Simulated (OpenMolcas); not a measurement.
Multiconfigurational calculation for Fe³⁺

- system: Fe³⁺, among 5 point charges of −1 e at 2.08 Å, trigonal bipyramid (D3h), axial distortion 1.16, whose field is part of the energies.
- method: state-averaged SS-CASPT2, IPEA shift 0.25, imaginary shift 0.1 hartree, closed shells 3s 3p correlated, active space 5 electrons in the shell 3d, basis ANO-RCC-VDZP, DKH2 scalar Hamiltonian, spin-orbit coupling by RASSI with atomic mean-field integrals (OpenMolcas)

**Input**
```
&GATEWAY
Coord
1

Fe 0.0 0.0 0.0
Basis=ANO-RCC-VDZP
Group=NoSym
NoMove
AngMom=0.0 0.0 0.0
AMFI
XField
5 Angstrom 0
2.080000 0.000000 0.000000 -1.000000
-1.040000 1.801333 0.000000 -1.000000
-1.040000 -1.801333 0.000000 -1.000000
0.000000 0.000000 2.412800 -1.000000
0.000000 0.000000 -2.412800 -1.000000
&SEWARD
&RASSCF
FileOrb=start.orb
Symmetry=1
Spin=6
nActEl=5 0 0
Inactive=9
Ras2=5
CIRoot=1 1 1
SDav=1
CIMx=300
Iter=120 100
PrWF=0.3
OrbListing=Nothing
MaxOrb=0
>>> COPY $Project.JobIph JOB001
&RASSCF
FileOrb=start.orb
Symmetry=1
Spin=4
nActEl=5 0 0
Inactive=9
Ras2=5
CIRoot=24 24 1
SDav=24
CIMx=300
Iter=120 100
PrWF=0.3
OrbListing=Nothing
MaxOrb=0
>>> COPY $Project.JobIph JOB002
&RASSCF
FileOrb=start.orb
Symmetry=1
Spin=2
nActEl=5 0 0
Inactive=9
Ras2=5
CIRoot=75 75 1
SDav=75
CIMx=300
Iter=120 100
PrWF=0.3
OrbListing=Nothing
MaxOrb=0
>>> COPY $Project.JobIph JOB003
&RASSI
NrOfJobIphs=3 1 24 75
1
1 2 3 4 5 6 7 8 9 10 11 12 13 14 15 16 17 18 19 20 21 22 23 24
1 2 3 4 5 6 7 8 9 10 11 12 13 14 15 16 17 18 19 20 21 22 23 24 25 26 27
28 29 30 31 32 33 34 35 36 37 38 39 40 41 42 43 44 45 46 47 48 49 50 51
52 53 54 55 56 57 58 59 60 61 62 63 64 65 66 67 68 69 70 71 72 73 74 75
IphNames
JOB001
JOB002
JOB003
EJob
SpinOrbit
DIPRint=1.0
SOCoupling=1000.0
Subsets=2
Property=9
'ANGMOM' 1 'ANGMOM' 2 'ANGMOM' 3 'MLTPL  1' 1 'MLTPL  1' 2 'MLTPL  1' 3
'AMFI' 1 'AMFI' 2 'AMFI' 3
SOProperty=3
'ANGMOM' 1 'ANGMOM' 2 'ANGMOM' 3
>>> COPY JOB001 $Project.JobIph
&CASPT2
Multistate=1 1
Frozen=5
IPEA=0.25
Imaginary=0.1
MaxIter=60
WThr=0.0 0.3 0.05
PrWF=0.5
NoMix
>>> COPY JOB002 $Project.JobIph
&CASPT2
Multistate=24 1 2 3 4 5 6 7 8 9 10 11 12 13 14 15 16 17 18 19 20 21 22
23 24
NoMult
Frozen=5
IPEA=0.25
Imaginary=0.1
MaxIter=60
WThr=0.0 0.3 0.05
PrWF=0.5
NoMix
>>> COPY JOB003 $Project.JobIph
&CASPT2
Multistate=75 1 2 3 4 5 6 7 8 9 10 11 12 13 14 15 16 17 18 19 20 21 22
23 24 25 26 27 28 29 30 31 32 33 34 35 36 37 38 39 40 41 42 43 44 45 46
47 48 49 50 51 52 53 54 55 56 57 58 59 60 61 62 63 64 65 66 67 68 69 70
71 72 73 74 75
NoMult
Frozen=5
IPEA=0.25
Imaginary=0.1
MaxIter=60
WThr=0.0 0.3 0.05
PrWF=0.5
NoMix
```

The file start.orb holds starting orbitals from an earlier step. A driver script formed the levels outside the program, from RASSI's spin-orbit matrix and the CASPT2 energies (for multi-state variants, the effective Hamiltonian), averaged over the components of each term or state. The log and the time are those of the CASPT2 step.

Hardware: 1 thread of Arm Neoverse V1, 24 GiB of memory available, shared host.

Command:
```bash
OMP_NUM_THREADS=1 MOLCAS_MEM=1689 MOLCAS_PROJECT=a pymolcas a.inp > a.log  # once for each step of the input, in one work folder
```

**The program's output (extracts)**
```
--- CASPT2 ---
Orbital specifications:
      -----------------------

      Symmetry species                           1
                                                 a
      Frozen orbitals                            5
      Inactive orbitals                          4
      Active orbitals                            5
      Secondary orbitals                        20
      Deleted orbitals                           0
      Number of basis functions                 34
Type of calculation                        SS-CASPT2
      Fock operator                              state-specific
      IPEA shift                                 0.25
      Real shift                                 0.00
      Imaginary shift                            0.10
      The input orbitals will be transformed to quasi-canonical
Reference energy:       -1273.0840402862
      E2 (Non-variational):      -0.2616630065
      Shift correction:          -0.0000700387
      E2 (Variational):          -0.2617330452
      Total energy:           -1273.3457733314
      Residual norm:              0.0000005246
      Reference weight:           0.96209
      Contributions to the CASPT2 correlation energy
      Active & Virtual Only:         -0.0509666194
      One Inactive Excited:          -0.1351834936
      Two Inactive Excited:          -0.0755128935
::    CASPT2 Root  1     Total energy:  -1273.34577333
--- CASPT2 ---
Orbital specifications:
      -----------------------

      Symmetry species                           1
                                                 a
      Frozen orbitals                            5
      Inactive orbitals                          4
      Active orbitals                            5
      Secondary orbitals                        20
      Deleted orbitals                           0
      Number of basis functions                 34
Type of calculation                        SS-CASPT2
      Fock operator                              state-specific
      IPEA shift                                 0.25
      Real shift                                 0.00
      Imaginary shift                            0.10
      The input orbitals will be transformed to quasi-canonical
Reference energy:       -1272.9142899055
      E2 (Non-variational):      -0.2733085566
      Shift correction:          -0.0000815559
      E2 (Variational):          -0.2733901125
      Total energy:           -1273.1876800180
      Residual norm:              0.0000009188
      Reference weight:           0.95923
      Contributions to the CASPT2 correlation energy
      Active & Virtual Only:         -0.0544046778
      One Inactive Excited:          -0.1442256807
      Two Inactive Excited:          -0.0746781981
Reference energy:       -1272.9142899055
      E2 (Non-variational):      -0.2733084893
      Shift correction:          -0.0000815550
      E2 (Variational):          -0.2733900443
      Total energy:           -1273.1876799498
      Residual norm:              0.0000009187
      Reference weight:           0.95923
      Contributions to the CASPT2 correlation energy
      Active & Virtual Only:         -0.0544045867
      One Inactive Excited:          -0.1442257069
      Two Inactive Excited:          -0.0746781956
::    CASPT2 Root  1     Total energy:  -1273.18768002
::    CASPT2 Root  2     Total energy:  -1273.18767995
::    CASPT2 Root  3     Total energy:  -1273.18748830
::    CASPT2 Root  4     Total energy:  -1273.18748549
::    CASPT2 Root  5     Total energy:  -1273.18726312
::    CASPT2 Root  6     Total energy:  -1273.18722304
::    CASPT2 Root  7     Total energy:  -1273.18674202
::    CASPT2 Root  8     Total energy:  -1273.18747771
::    CASPT2 Root  9     Total energy:  -1273.18746321
::    CASPT2 Root 10     Total energy:  -1273.17307082
::    CASPT2 Root 11     Total energy:  -1273.17195774
::    CASPT2 Root 12     Total energy:  -1273.17195774
::    CASPT2 Root 13     Total energy:  -1273.15591497
::    CASPT2 Root 14     Total energy:  -1273.15591509
::    CASPT2 Root 15     Total energy:  -1273.15587510
::    CASPT2 Root 16     Total energy:  -1273.15582253
::    CASPT2 Root 17     Total energy:  -1273.15485825
::    CASPT2 Root 18     Total energy:  -1273.08736175
::    CASPT2 Root 19     Total energy:  -1273.08684845
::    CASPT2 Root 20     Total energy:  -1273.08684524
::    CASPT2 Root 21     Total energy:  -1273.08651697
::    CASPT2 Root 22     Total energy:  -1273.08651699
::    CASPT2 Root 23     Total energy:  -1273.08686658
::    CASPT2 Root 24     Total energy:  -1273.08674150
--- CASPT2 ---
Orbital specifications:
      -----------------------

      Symmetry species                           1
                                                 a
      Frozen orbitals                            5
      Inactive orbitals                          4
      Active orbitals                            5
      Secondary orbitals                        20
      Deleted orbitals                           0
      Number of basis functions                 34
Type of calculation                        SS-CASPT2
      Fock operator                              state-specific
      IPEA shift                                 0.25
      Real shift                                 0.00
      Imaginary shift                            0.10
      The input orbitals will be transformed to quasi-canonical
Reference energy:       -1272.8422249880
      E2 (Non-variational):      -0.2721498427
      Shift correction:          -0.0000806085
      E2 (Variational):          -0.2722304512
      Total energy:           -1273.1144554391
      Residual norm:              0.0000004637
      Reference weight:           0.95953
      Contributions to the CASPT2 correlation energy
      Active & Virtual Only:         -0.0516432572
      One Inactive Excited:          -0.1529316668
      Two Inactive Excited:          -0.0675749187
Reference energy:       -1272.8422249880
      E2 (Non-variational):      -0.2720719802
      Shift correction:          -0.0000805323
      E2 (Variational):          -0.2721525125
      Total energy:           -1273.1143775004
      Residual norm:              0.0000004641
      Reference weight:           0.95956
      Contributions to the CASPT2 correlation energy
      Active & Virtual Only:         -0.0516289626
      One Inactive Excited:          -0.1528740245
      Two Inactive Excited:          -0.0675689931
::    CASPT2 Root  1     Total energy:  -1273.11445544
::    CASPT2 Root  2     Total energy:  -1273.11437750
::    CASPT2 Root  3     Total energy:  -1273.11470428
::    CASPT2 Root  4     Total energy:  -1273.11467733
::    CASPT2 Root  5     Total energy:  -1273.11403866
::    CASPT2 Root  6     Total energy:  -1273.11403677
::    CASPT2 Root  7     Total energy:  -1273.11384954
::    CASPT2 Root  8     Total energy:  -1273.11596075
::    CASPT2 Root  9     Total energy:  -1273.11588333
::    CASPT2 Root 10     Total energy:  -1273.11472979
::    CASPT2 Root 11     Total energy:  -1273.11472980
::    CASPT2 Root 12     Total energy:  -1273.11403011
::    CASPT2 Root 13     Total energy:  -1273.11401008
::    CASPT2 Root 14     Total energy:  -1273.09998796
::    CASPT2 Root 15     Total energy:  -1273.10009810
::    CASPT2 Root 16     Total energy:  -1273.10000811
::    CASPT2 Root 17     Total energy:  -1273.10000809
::    CASPT2 Root 18     Total energy:  -1273.10108102
::    CASPT2 Root 19     Total energy:  -1273.09424660
::    CASPT2 Root 20     Total energy:  -1273.09424299
::    CASPT2 Root 21     Total energy:  -1273.09383743
::    CASPT2 Root 22     Total energy:  -1273.09213888
::    CASPT2 Root 23     Total energy:  -1273.09217623
::    CASPT2 Root 24     Total energy:  -1273.09175285
::    CASPT2 Root 25     Total energy:  -1273.09175284
::    CASPT2 Root 26     Total energy:  -1273.06986560
::    CASPT2 Root 27     Total energy:  -1273.06986477
::    CASPT2 Root 28     Total energy:  -1273.06962663
::    CASPT2 Root 29     Total energy:  -1273.06963795
::    CASPT2 Root 30     Total energy:  -1273.06869004
```

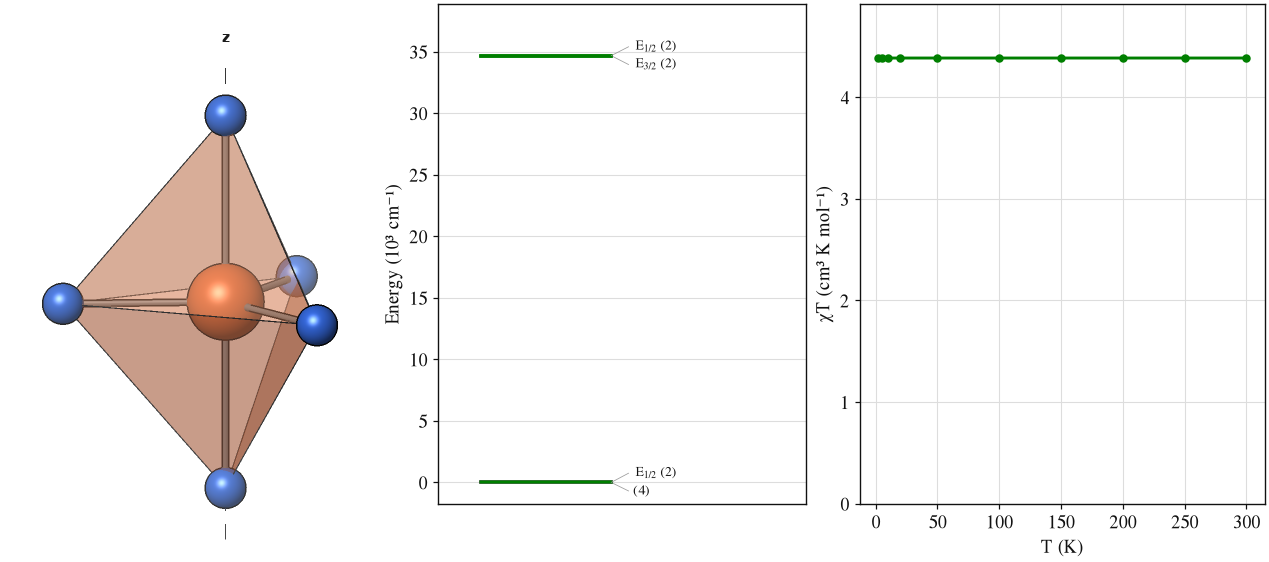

Fig. 1: Fe³⁺ (3d⁵) among 5 point charges of −1 e at 2.08 Å, arranged as: trigonal bipyramid (D3h), axial distortion 1.16, with its levels and susceptibility. Labels give the representation in O, Td, D4 or D3 as the site allows (double group for half-integer spin) where it could be assigned and, in brackets, the degeneracy; spin-free states, where drawn, share the zero of the spin-orbit levels. Powder susceptibility by Van Vleck's formula. The ground level is 4-fold degenerate, 100 % from states of spin multiplicity 6. The next level lies at 0.14 cm⁻¹ (E₁/₂). χT is 4.38 cm³ K mol⁻¹ at 2 K and 4.39 at 300 K, an effective moment of 5.92 μB.

**Results in brief**

- outcome: converged
- energy of the lowest spin-free term: −1273.34577 hartree
- energy of the lowest spin-orbit level: −1273.34592 hartree
- CASPT2 correlation energy: −0.2617 hartree
- largest spread among components of a term: 41.1 cm⁻¹
- lowest reference weight: 0.951
- wall time: 8.1 s

**Remarks**

To bear in mind: point charges lack covalency, field too small at true ligand charges; small active space favours high spin, ground spin may be wrong.
